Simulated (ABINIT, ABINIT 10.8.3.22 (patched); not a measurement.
## A GW run on SiC (Moissanite) in ABINIT, with inputs changed

Aim: change inputs of a GW run on SiC (Moissanite) and see what moves.

Method: LDA and many-body steps on it, plane waves, in ABINIT 10.8.3.22 (patched build).

## (1) The structure

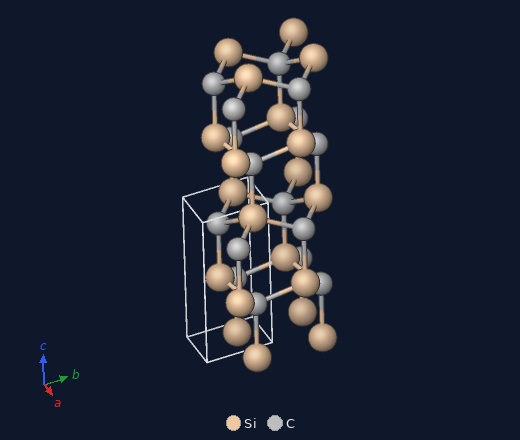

The cell as given, slightly off an axis (silicon light orange, carbon light grey). 2×2×2 cells are drawn. Some periodic images of atoms are drawn too.

The cell and positions come from the Crystallography Open Database and are kept as given unless a step says otherwise.

## (2) Screening, 3×3×2 mesh, 65 bands, screening to 152.4 eV

This step: ABINIT 10.8.3.22 (patched build); RPA screening on LDA, plane waves, norm-conserving pseudopotentials.

The RPA dielectric matrix is built and inverted for each q.

run.abi

```
acell 3*1.0 Angstrom
rprim 
  3.075999999976 0.000000000005 0.000000000000
  -1.537999999993 2.663894142018 0.000000000000
  0.000000000000 0.000000000000 5.048000000000
ntypat 2
znucl 14 6
natom 4
typat 1 1 2 2
xred 
  0.333333333333 0.666666666667 0.000000000000
  0.666666666667 0.333333333333 0.500000000000
  0.333333333333 0.666666666667 0.385000000000
  0.666666666667 0.333333333333 0.885000000000
pp_dirpath "pseudos"
pseudos "Si.upf, C.upf"
ecut 37
ngkpt 3 3 2
nshiftk 1
shiftk 0 0 0
kptopt 1
chksymbreak 0
istwfk *1
occopt 1
irdwfk 1
optdriver 3
nband 65
ecuteps 5.6
inclvkb 2
awtr 1
symchi 1
indata_prefix "in"
outdata_prefix "out"
tmpdata_prefix "tmp"
```

Run with:

```
> abinit run.abi > log
```

The program printed:

```text
.Version 10.8.3.22 of ABINIT. v10.8.2 released Aug 2026.

 Symmetries : space group P6_3 m c (#186); Bravais hP (primitive hexag.)
[... echo of the input left out ...]
== DATASET  1 ==================================================================
-   mpi_nproc: 1, omp_nthreads: -1 (-1 if OMP is not activated)

--- !DatasetInfo
iteration_state: {dtset: 1, }
dimensions: {natom: 4, nkpt: 6, mband: 65, nsppol: 1, nspinor: 1, nspden: 1, mpw: 3018, }
cutoff_energies: {ecut:  37.0, pawecutdg:  -1.0, }
electrons: {nelect:   1.60000000E+01, charge:   0.00000000E+00, occopt:   1.00000000E+00, tsmear:   1.00000000E-02, }

 SCREENING: Calculation of the susceptibility and dielectric matrices

 Based on a program developped by R.W. Godby, V. Olevano, G. Onida, and L. Reining.
 Incorporated in ABINIT by V. Olevano, G.-M. Rignanese, and M. Torrent.
.Using double precision arithmetic ; gwpc =  8

[... cell and pseudopotentials left out ...]
--------------------------------------------------------------------------------

 ==== K-mesh for the wavefunctions ====
 Number of points in the irreducible wedge :     6
[... list of points left out ...]
 Together with 12 symmetry operations and time-reversal symmetry
 yields    18 points in the full Brillouin Zone.

 ==== Q-mesh for the screening function ====
 Number of points in the irreducible wedge :     6
[... list of points left out ...]
 Together with 12 symmetry operations and time-reversal symmetry
 yields    18 points in the full Brillouin Zone.

 setmesh: FFT mesh size selected  =    20x   20x   40
          total number of points  =        16000

 vcoul_init : cutoff-mode = AUXILIARY_FUNCTION
 q-points for optical limit:   1
     1)      0.000010    0.000020    0.000030

- screening: taking advantage of time-reversal symmetry
- Maximum band index for partially occupied states nbvw = 8
- Remaining bands to be divided among processors   nbcw = 57
- Number of bands treated by each node ~57

 Number of electrons calculated from density =   16.0000; Expected =   16.0000
 average of density, n =  0.057319
 r_s =    1.6089
 omega_plasma =   23.0944 [eV]

 calculating chi0 at frequencies [eV] :
  1    0.000000E+00    0.000000E+00
  2    0.000000E+00    2.309436E+01

--------------------------------------------------------------------------------
  q-point number  1        q = ( 0.000000, 0.000000, 0.000000) [r.l.u.]
--------------------------------------------------------------------------------
[... chi0 elements left out ...]
 For q-point:  0.000010 0.000020 0.000030
  dielectric constant =   8.8023
  dielectric constant without local fields =   9.6360

  Average fulfillment of the sum rule on Im[epsilon] for q-point    1 :     72.98  [%]
[... wings left out ...]
  q-point number  2        q = ( 0.333333, 0.000000, 0.000000) [r.l.u.]
--------------------------------------------------------------------------------
[... chi0 elements left out ...]
  Average fulfillment of the sum rule on Im[epsilon] for q-point    2 :     79.06  [%]

 [... 4 further q-points ...]
```

Wall time 9.1 s (1 MPI rank of Arm Neoverse V2, shared host); peak memory 0.18 GiB.

This step gave:

```
ε∞ with local fields, on this mesh, along the program's q direction : 8.802
the same without local fields                                       : 9.636
plasma frequency                                                    : 23.09 eV
plane waves in the screening matrix                                 : 161
```

Local fields lower ε∞ by 9 %. On a Γ-centred mesh this coarse the value itself is usually too large, while a short band sum pulls it down.

## (3) Base

The self-energy is evaluated for the states that the input lists, and the levels follow from it, in one-shot runs by the linearised quasiparticle equation.

This step: G0W0 on LDA, plane waves, norm-conserving pseudopotentials.

run.abi: that of step 2 with these lines changed.

```diff
@@ -25,8 +25,19 @@
 irdwfk 1
-optdriver 3
+optdriver 4
 nband 65
+gwcalctyp 0
+ecutsigx 37
+symsigma 1
+nkptgw 3
+kptgw 
+  0.0000000000 0.0000000000 0.0000000000
+  0.3333333333 0.3333333333 0.0000000000
+  0.3333333333 0.0000000000 0.0000000000
+bdgw 
+  6 10
+  7 10
+  7 10
 ecuteps 5.6
-inclvkb 2
-awtr 1
-symchi 1
+irdscr 1
+ppmodel 1
 indata_prefix "in"
```

Run with:

```
> abinit run.abi > log
```

The program printed:

```text
.Version 10.8.3.22 of ABINIT. v10.8.2 released Aug 2026.

 Symmetries : space group P6_3 m c (#186); Bravais hP (primitive hexag.)
[... echo of the input left out ...]
== DATASET  1 ==================================================================
-   mpi_nproc: 1, omp_nthreads: -1 (-1 if OMP is not activated)

--- !DatasetInfo
iteration_state: {dtset: 1, }
dimensions: {natom: 4, nkpt: 6, mband: 65, nsppol: 1, nspinor: 1, nspden: 1, mpw: 3018, }
cutoff_energies: {ecut:  37.0, pawecutdg:  -1.0, }
electrons: {nelect:   1.60000000E+01, charge:   0.00000000E+00, occopt:   1.00000000E+00, tsmear:   1.00000000E-02, }

 SIGMA: Calculation of the GW corrections

 Based on a program developped by R.W. Godby, V. Olevano, G. Onida, and L. Reining.
 Incorporated in ABINIT by V. Olevano, G.-M. Rignanese, and M. Torrent.
.Using double precision arithmetic ; gwpc =  8

[... cell and pseudopotentials left out ...]
--------------------------------------------------------------------------------

 ==== K-mesh for the wavefunctions ====
 Number of points in the irreducible wedge :     6
[... list of points left out ...]
 Together with 12 symmetry operations and time-reversal symmetry
 yields    18 points in the full Brillouin Zone.

 ==== Q-mesh for screening function ====
 Number of points in the irreducible wedge :     6
[... list of points left out ...]
 Together with 12 symmetry operations and time-reversal symmetry
 yields    18 points in the full Brillouin Zone.

 vcoul_init : cutoff-mode = AUXILIARY_FUNCTION
 q-points for optical limit:   1
     1)      0.000010    0.000020    0.000030
 setmesh: FFT mesh size selected  =    27x   27x   54
          total number of points  =        39366

 Number of electrons calculated from density =   16.0000; Expected =   16.0000
 average of density, n =  0.057319
 r_s =    1.6089
 omega_plasma =   23.0944 [eV]

 === KS Band Gaps ===
  >>>> For spin  1
   Minimum direct gap =   4.3111 [eV], located at k-point      :   0.3333  0.0000  0.0000
   Fundamental gap    =   2.2220 [eV], Top of valence bands at :   0.0000  0.0000  0.0000
                                       Bottom of conduction at :   0.3333  0.3333  0.0000
 SIGMA fundamental parameters:
 PLASMON POLE MODEL  1
 number of plane-waves for SigmaX                 2997
 number of plane-waves for SigmaC and W            161
 number of plane-waves for wavefunctions          2997
 number of bands                                    65
 number of independent spin polarizations            1
 number of spinorial components                      1
 number of k-points in IBZ                           6
 number of q-points in IBZ                           6
 number of symmetry operations                      12
 number of k-points in BZ                           18
 number of q-points in BZ                           18
 number of frequencies for dSigma/dE                 9
 frequency step for dSigma/dE [eV]                0.25
 number of omega for Sigma on real axis              0
 max omega for Sigma on real axis  [eV]           0.00
 zcut for avoiding poles [eV]                     0.10

 EPSILON^-1 parameters (SCR file):
 dimension of the eps^-1 matrix on file            161
 dimension of the eps^-1 matrix used               161
 number of plane-waves for wavefunctions          2997
 number of bands                                    65
 number of q-points in IBZ                           6
 number of frequencies                               2
 number of real frequencies                          1
 number of imag frequencies                          1

 matrix elements of self-energy operator (all in [eV])

 Perturbative Calculation

--- !SelfEnergy_ee
iteration_state: {dtset: 1, }
kpoint     : [   0.000,    0.000,    0.000, ]
spin       : 1
KS_gap     :    4.582
QP_gap     :    5.360
Delta_QP_KS:    0.777
data: !SigmaeeData |
     Band     E0 <VxcDFT>   SigX SigC(E0)      Z dSigC/dE  Sig(E)    E-E0       E
        6   7.133 -14.990 -17.767   2.697   0.796  -0.256 -15.054  -0.064   7.068
        7   7.133 -14.990 -17.767   2.697   0.796  -0.256 -15.054  -0.064   7.068
        8   7.406 -14.790 -16.951   2.215   0.799  -0.252 -14.747   0.043   7.449
        9  11.988 -12.231  -6.614  -4.599   0.807  -0.239 -11.410   0.821  12.809
       10  13.440 -12.726  -6.990  -4.781   0.798  -0.253 -11.964   0.762  14.202

--- !SelfEnergy_ee
iteration_state: {dtset: 1, }
kpoint     : [   0.333,    0.333,    0.000, ]
spin       : 1
KS_gap     :    6.273
QP_gap     :    7.290
Delta_QP_KS:    1.017
data: !SigmaeeData |
     Band     E0 <VxcDFT>   SigX SigC(E0)      Z dSigC/dE  Sig(E)    E-E0       E
        7   3.355 -12.968 -16.502   3.072   0.788  -0.269 -13.332  -0.365   2.990
[...]
--- !SelfEnergy_ee
iteration_state: {dtset: 1, }
kpoint     : [   0.333,    0.000,    0.000, ]
spin       : 1
KS_gap     :    4.311
QP_gap     :    5.242
Delta_QP_KS:    0.931
data: !SigmaeeData |
     Band     E0 <VxcDFT>   SigX SigC(E0)      Z dSigC/dE  Sig(E)    E-E0       E
[...]
8   6.203 -14.579 -17.688   2.857   0.794  -0.259 -14.779  -0.200   6.002
        9  10.514 -10.835  -5.676  -4.269   0.821  -0.218 -10.105   0.730  11.244
       10  12.172 -11.492  -6.132  -4.323   0.814  -0.229 -10.648   0.844  13.017

== END DATASET(S) ==============================================================
================================================================================

 -outvars: echo values of variables after computation  --------
           etotal      0.0000000000E+00
            nband          65
             nkpt           6
          spgroup         186
 [... the other variables as echoed above ...]

 Calculation completed.
```

The job ended after 9.4 s (1 MPI rank; peak memory 0.18 GiB).

This step gave:

```yaml
g0w0_gap_on_the_points_computed: 2.832 eV
starting_gap_on_the_mesh: 2.222 eV
k_of_the_valence_top: 0, 0, 0
k_of_the_conduction_bottom: 0.3333, 0.3333, 0
z_at_the_valence_top: 0.799
z_at_the_conduction_bottom: 0.828
least_direct_g0w0_gap_on_the_computed_points: 5.242 eV
```

The gap on the mesh goes from 2.22 eV to 2.83 eV, a correction of +0.61 eV.

## (4) Coulomb singularity

run.abi: that of step 3 with these lines changed.

```diff
@@ -42,2 +42,3 @@
 ppmodel 1
+gw_icutcoul 0
 indata_prefix "in"
```

Run with:

```
> abinit run.abi > log
```

The program printed:

```text
.Version 10.8.3.22 of ABINIT. v10.8.2 released Aug 2026.

 Symmetries : space group P6_3 m c (#186); Bravais hP (primitive hexag.)
[... echo of the input left out ...]
== DATASET  1 ==================================================================
-   mpi_nproc: 1, omp_nthreads: -1 (-1 if OMP is not activated)

--- !DatasetInfo
iteration_state: {dtset: 1, }
dimensions: {natom: 4, nkpt: 6, mband: 65, nsppol: 1, nspinor: 1, nspden: 1, mpw: 3018, }
cutoff_energies: {ecut:  37.0, pawecutdg:  -1.0, }
electrons: {nelect:   1.60000000E+01, charge:   0.00000000E+00, occopt:   1.00000000E+00, tsmear:   1.00000000E-02, }

 SIGMA: Calculation of the GW corrections

 Based on a program developped by R.W. Godby, V. Olevano, G. Onida, and L. Reining.
 Incorporated in ABINIT by V. Olevano, G.-M. Rignanese, and M. Torrent.
.Using double precision arithmetic ; gwpc =  8

[... cell and pseudopotentials left out ...]
--------------------------------------------------------------------------------

 ==== K-mesh for the wavefunctions ====
 Number of points in the irreducible wedge :     6
[... list of points left out ...]
 Together with 12 symmetry operations and time-reversal symmetry
 yields    18 points in the full Brillouin Zone.

 ==== Q-mesh for screening function ====
 Number of points in the irreducible wedge :     6
[... list of points left out ...]
 Together with 12 symmetry operations and time-reversal symmetry
 yields    18 points in the full Brillouin Zone.

 === Spherical cutoff ===

  Cutoff radius .........    10.6251 [Bohr]
  Volume of the sphere ..    5024.49 [Bohr^3]
 q-points for optical limit:   1
     1)      0.000010    0.000020    0.000030
 setmesh: FFT mesh size selected  =    27x   27x   54
          total number of points  =        39366

[...]
number of plane-waves for wavefunctions          2997
 number of bands                                    65
 number of q-points in IBZ                           6
 number of frequencies                               2
 number of real frequencies                          1
 number of imag frequencies                          1

 matrix elements of self-energy operator (all in [eV])

 Perturbative Calculation

--- !SelfEnergy_ee
iteration_state: {dtset: 1, }
kpoint     : [   0.000,    0.000,    0.000, ]
spin       : 1
KS_gap     :    4.582
QP_gap     :    5.405
Delta_QP_KS:    0.823
data: !SigmaeeData |
     Band     E0 <VxcDFT>   SigX SigC(E0)      Z dSigC/dE  Sig(E)    E-E0       E
        6   7.133 -14.990 -18.262   2.925   0.795  -0.257 -15.266  -0.276   6.856
        7   7.133 -14.990 -18.262   2.925   0.795  -0.257 -15.266  -0.276   6.856
        8   7.406 -14.790 -17.043   2.132   0.800  -0.250 -14.887  -0.097   7.309
[...]
--- !SelfEnergy_ee
iteration_state: {dtset: 1, }
kpoint     : [   0.333,    0.333,    0.000, ]
spin       : 1
KS_gap     :    6.273
QP_gap     :    7.291
Delta_QP_KS:    1.018
data: !SigmaeeData |
     Band     E0 <VxcDFT>   SigX SigC(E0)      Z dSigC/dE  Sig(E)    E-E0       E
[...]
--- !SelfEnergy_ee
iteration_state: {dtset: 1, }
kpoint     : [   0.333,    0.000,    0.000, ]
spin       : 1
KS_gap     :    4.311
QP_gap     :    5.296
Delta_QP_KS:    0.985
data: !SigmaeeData |
     Band     E0 <VxcDFT>   SigX SigC(E0)      Z dSigC/dE  Sig(E)    E-E0       E
[...]
9  10.514 -10.835  -5.676  -4.440   0.817  -0.224 -10.247   0.588  11.101
       10  12.172 -11.492  -6.217  -4.418   0.811  -0.232 -10.796   0.696  12.868

== END DATASET(S) ==============================================================
================================================================================

 -outvars: echo values of variables after computation  --------
           etotal      0.0000000000E+00
            nband          65
             nkpt           6
          spgroup         186
 [... the other variables as echoed above ...]

 Calculation completed.
```

It took 9.2 s on 1 MPI rank; peak memory 0.18 GiB.

Numbers from this step:

```
G0W0 gap on the points computed              : 2.769 eV
starting gap on the mesh                     : 2.222 eV
k of the valence top                         : 0, 0, 0
k of the conduction bottom                   : 0.3333, 0.3333, 0
Z at the valence top                         : 0.8
Z at the conduction bottom                   : 0.825
least direct G0W0 gap on the computed points : 5.296 eV
```

Against G0W0 in ABINIT (3×3×2 mesh, 65 bands, screening to 152.4 eV, Godby-Needs plasmon pole), the gap moves by −0.063 eV.

## (5) The runs together

Times are wall times on 1 MPI rank of Arm Neoverse V2, shared host, good to a factor of about two. A run's time includes the screening step that it read.

```
                run   mesh  bands  screening cutoff (eV)  DFT gap (eV)  gap on the mesh (eV)  direct (eV)  ε∞ used  time
               base  3×3×2     65                  152.4         2.222                 2.832        5.242     8.80  18 s
Coulomb singularity  3×3×2     65                  152.4         2.222                 2.769        5.296     8.80  18 s
```

## (6) Results

| Property | Result |
| --- | --- |
| base | 2.832 eV |
| Coulomb singularity | 2.769 eV |
| known limits | not at the basis limit; coarse k mesh |

Coulomb singularity: −0.063 eV against base (keys changed: gw_icutcoul). Bands and cutoff are finite, so the gap is not at the basis limit. The miss can reach some tenths of an eV and take either sign; the mesh is an error of its own. In the G0W0 runs levels were corrected at 3 k points alone, so a gap called «on the mesh» is the least over those, and an edge elsewhere would be missed. The 3×3×2 mesh is coarse for this cell, which bears on the long-range parts of exchange and screening.

[Paths, hosts, dates, memory and timing lines, banners, echoed tables and standing remarks are left out of the program output.]

[Logs are printed without paths, hosts, clocks, repeated set-up lines and the standing remarks that a program may print on its own settings, such as how far it seeks lower states.]

[Runs of the session that timed out or met a known fault of the program may be left out.]

[Hosts, paths, dates, database ids (printed as entryN), source tags and the programs' standing remarks are cut or masked in the printed files.]

[G0W0 gaps are taken among the corrected bands and points alone; a level outside them can change the order at an edge.]

[Where the unnamed code stands beside ABINIT at settings called matched, ABINIT's density can come from a denser mesh and the files from another edition; pairs whose starting gaps differed by over 0.03 eV were left out, so agreement reads better than it is.]
